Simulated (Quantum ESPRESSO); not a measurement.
# NaBi (P4/mmm): zone-centre phonons, part 2 of 2

Aim: the zone-centre modes of NaBi (P4/mmm).

Quantum ESPRESSO 7.5; DFT LDA, scalar-relativistic, plane waves, PseudoDojo norm-conserving pseudopotentials.

So far. Step 2 (A probe with smearing): No gap opens on this mesh, so smearing is kept; the start stands at -1.9 GPa. Step 4 (Self-consistent run for the response): The cell stands at -0.0033 GPa, close enough for phonons. The relaxed cell has a = 3.328, c = 4.792 Å (conventional setting).

### 5. Linear response at Γ

At q = 0 one unit cell holds all displacements; symmetry groups them into irreducible representations that are solved one by one. With smeared occupations no response to a homogeneous field can be asked.

ph.in reads:

```
phonons
 &inputph
    prefix='x',
    outdir='./tmp',
    fildyn='g.dyn',
    tr2_ph=1.0d-18,
    alpha_mix(1)=0.4,
    nmix_ph=8,
 /
0.000000000000 0.000000000000 0.000000000000
```

On the command line:

```sh
OMP_NUM_THREADS=1 mpirun -n 4 ph.x -nk 4 -in ph.in > ph.out
```

The log of the run:

```text
[banners, grids, parts of the stress and lines that vanish by symmetry left out]
[banner, memory and clock lines left out]
Program PHONON v.7.5

     ./tmp/x.save/

     IMPORTANT: XC functional enforced from input :
     Exchange-correlation= PW
                           (   1   4   0   0   0   0   0)
     Any further DFT definition will be discarded
     Please, verify this is what you really want

     G-vector sticks info

     Reading collected, re-writing distributed wavefunctions in ./tmp/

     Number and degeneracy of irreps per q-point
       N         xq(1)         xq(2)         xq(3)   N irreps
       1   0.000000000   0.000000000   0.000000000       4
        1   1   2   2

     Calculation of q =    0.0000000   0.0000000   0.0000000

     phonons

     bravais-lattice index     =            6
     lattice parameter (alat)  =       6.2892  a.u.
     unit-cell volume          =     358.1833 (a.u.)^3
     number of atoms/cell      =            2
     number of atomic types    =            2
     kinetic-energy cut-off    =      88.0000  Ry
     charge density cut-off    =     352.0000  Ry
     convergence threshold     =      1.0E-18
     beta                      =       0.4000
     number of iterations used =            8
     Exchange-correlation= PW
                           (   1   4   0   0   0   0   0)

     celldm(1)=    6.28923  celldm(2)=    0.00000  celldm(3)=    1.43983
     celldm(4)=    0.00000  celldm(5)=    0.00000  celldm(6)=    0.00000

     crystal axes: (cart. coord. in units of alat)
               a(1) = (  1.0000  0.0000  0.0000 )
               a(2) = (  0.0000  1.0000  0.0000 )
               a(3) = (  0.0000  0.0000  1.4398 )

     reciprocal axes: (cart. coord. in units 2 pi/alat)
               b(1) = (  1.0000  0.0000  0.0000 )
               b(2) = (  0.0000  1.0000  0.0000 )
               b(3) = (  0.0000  0.0000  0.6945 )

     Atoms inside the unit cell:

     Cartesian axes

     site n.  atom      mass           positions (alat units)
        1  Na     22.9898   tau(    1) = (    0.50000    0.50000    0.71992  )
        2  Bi    208.9804   tau(    2) = (    0.00000    0.00000    0.00000  )

     Computing dynamical matrix for
                    q = (   0.0000000   0.0000000   0.0000000 )

     17 Sym.Ops. (with q -> -q+G )

     G cutoff =  352.6778  (  39923 G-vectors)     FFT grid: ( 40, 40, 60)

     number of k points=   140  Marzari-Vanderbilt smearing, width (Ry)=  0.0200

     PseudoPot. # 1 for Na read from file:
     ./pseudo/Na.upf
     Pseudo is Norm-conserving, Zval =  9.0
     Using radial grid of 1968 points,  4 beta functions with:
                l(1) =   0
                l(2) =   0
                l(3) =   1
                l(4) =   1

     PseudoPot. # 2 for Bi read from file:
     ./pseudo/Bi.upf
     Pseudo is Norm-conserving + core correction, Zval = 15.0
     Using radial grid of 1454 points,  6 beta functions with:
                l(1) =   0
                l(2) =   0
                l(3) =   1
                l(4) =   1
                l(5) =   2
                l(6) =   2

     Mode symmetry, D_4h(4/mmm) point group:

     Atomic displacements:
     There are    4 irreducible representations

     Representation     1      1 modes -  To be done

     Representation     2      1 modes -  To be done

     Representation     3      2 modes -  To be done

     Representation     4      2 modes -  To be done

     Alpha used in Ewald sum =   2.8000

     Representation #   1 mode #   1

     Self-consistent Calculation
      iter #   1   av.it.:   6.8
      thresh= 1.000E-02 alpha_mix =  0.400 |ddv_scf|^2 =  1.904E-05
      iter #   2   av.it.:  10.1
      thresh= 4.364E-04 alpha_mix =  0.400 |ddv_scf|^2 =  1.184E-06
      iter #   3   av.it.:  10.3
      thresh= 1.088E-04 alpha_mix =  0.400 |ddv_scf|^2 =  1.473E-07
      iter #   4   av.it.:  10.1
      thresh= 3.837E-05 alpha_mix =  0.400 |ddv_scf|^2 =  3.534E-09
      iter #   5   av.it.:  10.8
      thresh= 5.944E-06 alpha_mix =  0.400 |ddv_scf|^2 =  1.695E-11
      iter #   6   av.it.:  10.4
      thresh= 4.117E-07 alpha_mix =  0.400 |ddv_scf|^2 =  1.509E-12
      iter #   7   av.it.:  10.5
      thresh= 1.228E-07 alpha_mix =  0.400 |ddv_scf|^2 =  1.854E-14
      iter #   8   av.it.:  11.1
      thresh= 1.362E-08 alpha_mix =  0.400 |ddv_scf|^2 =  5.536E-17
      iter #   9   av.it.:  10.7
      thresh= 7.440E-10 alpha_mix =  0.400 |ddv_scf|^2 =  1.229E-17
      iter #  10   av.it.:  11.3
      thresh= 3.505E-10 alpha_mix =  0.400 |ddv_scf|^2 =  4.545E-20

     End of self-consistent calculation

     Convergence has been achieved

     Representation #   2 mode #   2

     Self-consistent Calculation
      iter #   1   av.it.:   7.3
      thresh= 1.000E-02 alpha_mix =  0.400 |ddv_scf|^2 =  4.926E-05
      iter #   2   av.it.:  10.1
      thresh= 7.018E-04 alpha_mix =  0.400 |ddv_scf|^2 =  2.599E-07
      iter #   3   av.it.:  10.1
      thresh= 5.098E-05 alpha_mix =  0.400 |ddv_scf|^2 =  1.799E-08
      iter #   4   av.it.:  10.7
      thresh= 1.341E-05 alpha_mix =  0.400 |ddv_scf|^2 =  3.125E-10
[...]
End of self-consistent calculation

     Convergence has been achieved

     Representation #   3 modes #   3   4

     Self-consistent Calculation
[...]
End of self-consistent calculation

     Convergence has been achieved

     Representation #   4 modes #   5   6

     Self-consistent Calculation
[...]
iter #   3   av.it.:  10.5
      thresh= 5.732E-05 alpha_mix =  0.400 |ddv_scf|^2 =  8.217E-10
      iter #   4   av.it.:  11.5
      thresh= 2.866E-06 alpha_mix =  0.400 |ddv_scf|^2 =  6.846E-11
      iter #   5   av.it.:  11.6
      thresh= 8.274E-07 alpha_mix =  0.400 |ddv_scf|^2 =  9.976E-13
      iter #   6   av.it.:  10.8
      thresh= 9.988E-08 alpha_mix =  0.400 |ddv_scf|^2 =  1.599E-13
      iter #   7   av.it.:  11.6
      thresh= 3.998E-08 alpha_mix =  0.400 |ddv_scf|^2 =  8.474E-16
      iter #   8   av.it.:  12.0
      thresh= 2.911E-09 alpha_mix =  0.400 |ddv_scf|^2 =  3.835E-18
      iter #   9   av.it.:  11.6
      thresh= 1.958E-10 alpha_mix =  0.400 |ddv_scf|^2 =  6.716E-19

     End of self-consistent calculation

     Convergence has been achieved

     Number of q in the star =    1
     List of q in the star:
          1   0.000000000   0.000000000   0.000000000

     Diagonalizing the dynamical matrix

     q = (    0.000000000   0.000000000   0.000000000 )

 **************************************************************************
     freq (    1) =       0.136772 [THz] =       4.562229 [cm-1]
     freq (    2) =       0.168986 [THz] =       5.636751 [cm-1]
     freq (    3) =       0.168986 [THz] =       5.636751 [cm-1]
     freq (    4) =       3.141781 [THz] =     104.798550 [cm-1]
     freq (    5) =       3.141781 [THz] =     104.798550 [cm-1]
     freq (    6) =       5.009296 [THz] =     167.092119 [cm-1]
 **************************************************************************

     Mode symmetry, D_4h(4/mmm) point group:

     freq (   1-   1) =          4.6  [cm-1]   --> A_2u X_4' M_4'  I
     freq (   2-   3) =          5.6  [cm-1]   --> E_u  X_5' M_5'  I
     freq (   4-   5) =        104.8  [cm-1]   --> E_u  X_5' M_5'  I
     freq (   6-   6) =        167.1  [cm-1]   --> A_2u X_4' M_4'  I
```

Run time: 9.9 min. Hardware: 4 MPI ranks of Intel Xeon at 2.70GHz, shared host.

Numbers from this step:

```
largest acoustic frequency at the zone centre before the sum rule : 5.64 cm⁻¹
highest optical zone-centre mode (no LO-TO term)                  : 167.1 cm⁻¹
lowest optical zone-centre mode                                   : 104.8 cm⁻¹
```

The acoustic modes at Γ come out as far as 5.6 cm⁻¹ from zero, where they should vanish, a small numerical error.

### 6. Modes with the sum rule

A rigid shift of the crystal must cost nothing, but grids and finite bases break this; the acoustic sum rule is imposed before the matrix is diagonalised again.

dynmat.in reads:

```
 &input
    fildyn='g.dyn',
    asr='crystal',
    fileig='dynmat.eig',
 /
```

On the command line:

```sh
dynmat.x -in dynmat.in > dynmat.out
```

The log of the run:

```text
[banner, memory and clock lines left out]
Program DYNMAT v.7.5

     Reading Dynamical Matrix from file g.dyn
     ...Force constants read
     ...epsilon and Z* not read (not found on file)
     Acoustic Sum Rule: || Z*(ASR) - Z*(orig)|| =    0.000000E+00
     Acoustic Sum Rule: ||dyn(ASR) - dyn(orig)||=    7.679314E-04
     A direction for q was not specified:TO-LO splitting will be absent

     Polarizability (A^3 units)
     multiply by 1.000000 for Clausius-Mossotti correction
         0.000000    0.000000    0.000000
         0.000000    0.000000    0.000000
         0.000000    0.000000    0.000000

     IR activities are in (D/A)^2/amu units

# mode   [cm-1]    [THz]      IR
    1     -0.00   -0.0000    0.0000
    2     -0.00   -0.0000    0.0000
    3      0.00    0.0000    0.0000
    4    103.81    3.1122    0.0000
    5    103.81    3.1122    0.0000
    6    166.70    4.9977    0.0000
```

Run time: 0.72 s. Hardware: 1 thread.

Numbers from this step:

| Property | Result |
| --- | --- |
| highest optical zone-centre mode (no LO-TO term) | 166.7 cm⁻¹ |
| lowest optical zone-centre mode | 103.8 cm⁻¹ |

Unit eigenvectors of the mass-weighted matrix after the sum rule; no LO-TO term. The modes at Γ (shares of kinetic energy by element, %):

```
mode  frequency (cm⁻¹)  symmetry  Na %  Bi %
   1               0.0  acoustic    10    90
   2               0.0  acoustic    10    90
   3               0.0  acoustic    10    90
   4             103.8        Eu    90    10
   5             103.8        Eu    90    10
   6             166.7       A2u    90    10
```

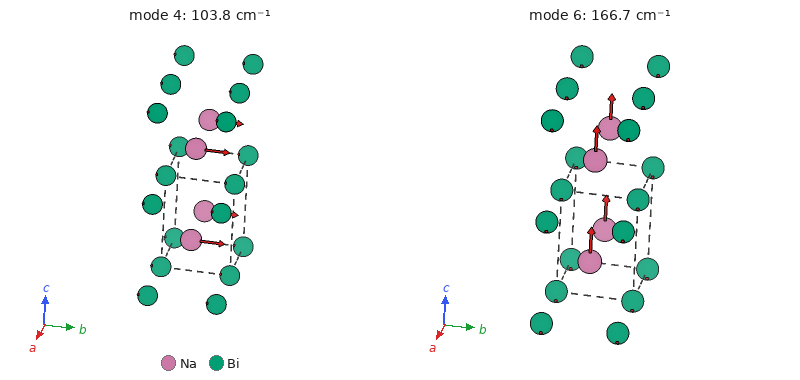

Displacement patterns of modes 4 and 6 at Γ; arrows are exaggerated. 2×1×2 cells are drawn. Some periodic images of atoms are drawn too.

The rule also moves an optical mode by 1.0 cm⁻¹.

### 7. Outcome

```
space group after relaxation                                           : P4/mmm
volume per atom                                                        : 26.5 Å³
highest optical zone-centre mode (no LO-TO term)                       : 166.7 cm⁻¹
lowest optical zone-centre mode                                        : 103.8 cm⁻¹
imaginary optical modes at the zone centre (no q mesh in this session) : none
```

What this shows: At the LDA level the optical modes of NaBi (P4/mmm) at the zone centre run from 104 to 167 cm⁻¹. Left out of this account: PBE with PseudoDojo NC, since it is gradient-corrected and no frozen-mode check or second program bears its response out; PBEsol with PseudoDojo NC, since it is gradient-corrected and no frozen-mode check or second program bears its response out. What is said of the levels holds for those shown. These are harmonic frequencies at zero temperature: anharmonic shifts and linewidths and thermal expansion are left out. Spin-orbit coupling is left out, which can matter for the heavy elements here. In a metal the frequencies hang on the k mesh and the smearing, most of all near Kohn anomalies. The structure comes from a database and need not be the phase that is stable at ambient conditions.

[Host names and launcher messages were left out of these logs when they were recorded.]

[Logs are printed without paths, hosts, clocks, repeated set-up lines and the standing remarks that a program may print on its own settings, such as how far it seeks lower states.]

[Hosts, paths, dates, database ids (printed as entryN), source tags and the programs' standing remarks are cut or masked in the printed files.]
